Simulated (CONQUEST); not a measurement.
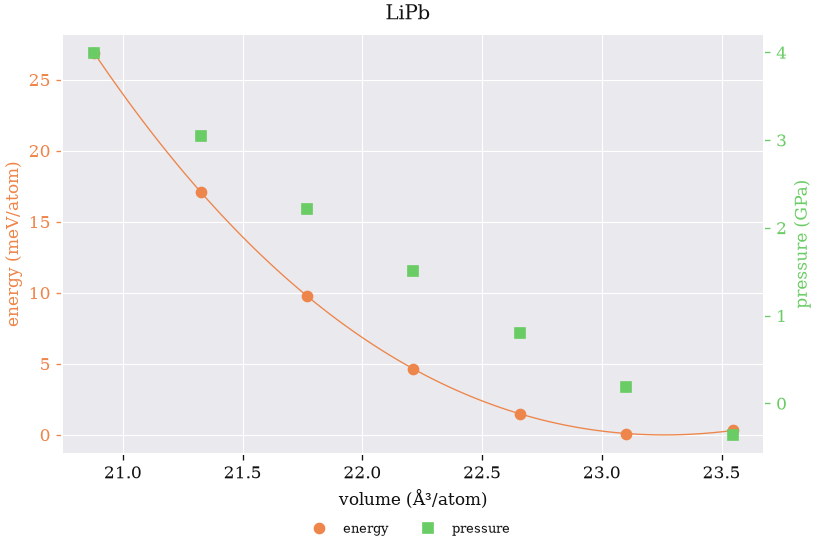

The picture above shows the energy and pressure against volume for LiPb, space group R-3m (No. 166).

Cell as given: a = 4.987 Å, b = 6.188 Å, c = 8.638 Å, α = 90.00°, β = 90.00°, γ = 90.00°; 12 atoms.

Method: DFT in numerical atomic orbitals with pseudopotentials, no spin polarisation; energies at scaled volumes of the given cell, shape and fractions fixed, counted from the fit's minimum, third-order Birch-Murnaghan fit (CONQUEST 1.3). Level: PBE.

- k mesh: 6×5×3
- occupations: Fermi–Dirac
- smearing width: 0.05 eV
- potentials: PseudoDojo NC PBE
- program settings: basis DZP, grid points 48,60,96

The numbers behind the figure:

```json
{"volume (Å³/atom)": "20.88", "energy (meV/atom)": "26.86", "pressure (GPa)": "3.99"}
{"volume (Å³/atom)": "21.32", "energy (meV/atom)": "17.06", "pressure (GPa)": "3.05"}
{"volume (Å³/atom)": "21.77", "energy (meV/atom)": "9.79", "pressure (GPa)": "2.21"}
{"volume (Å³/atom)": "22.21", "energy (meV/atom)": "4.66", "pressure (GPa)": "1.51"}
{"volume (Å³/atom)": "22.66", "energy (meV/atom)": "1.48", "pressure (GPa)": "0.80"}
{"volume (Å³/atom)": "23.10", "energy (meV/atom)": "0.08", "pressure (GPa)": "0.19"}
{"volume (Å³/atom)": "23.55", "energy (meV/atom)": "0.32", "pressure (GPa)": "-0.36"}
```

Keep in mind: spin-orbit coupling left out, heavy elements; shape and atomic fractions are frozen while scaling, which makes layered, chain and framework solids too stiff.

Run time: the PBE equation of state behind this took 16 min on one thread of Intel Xeon at 2.6 GHz (Ice Lake). The host was shared with other jobs.
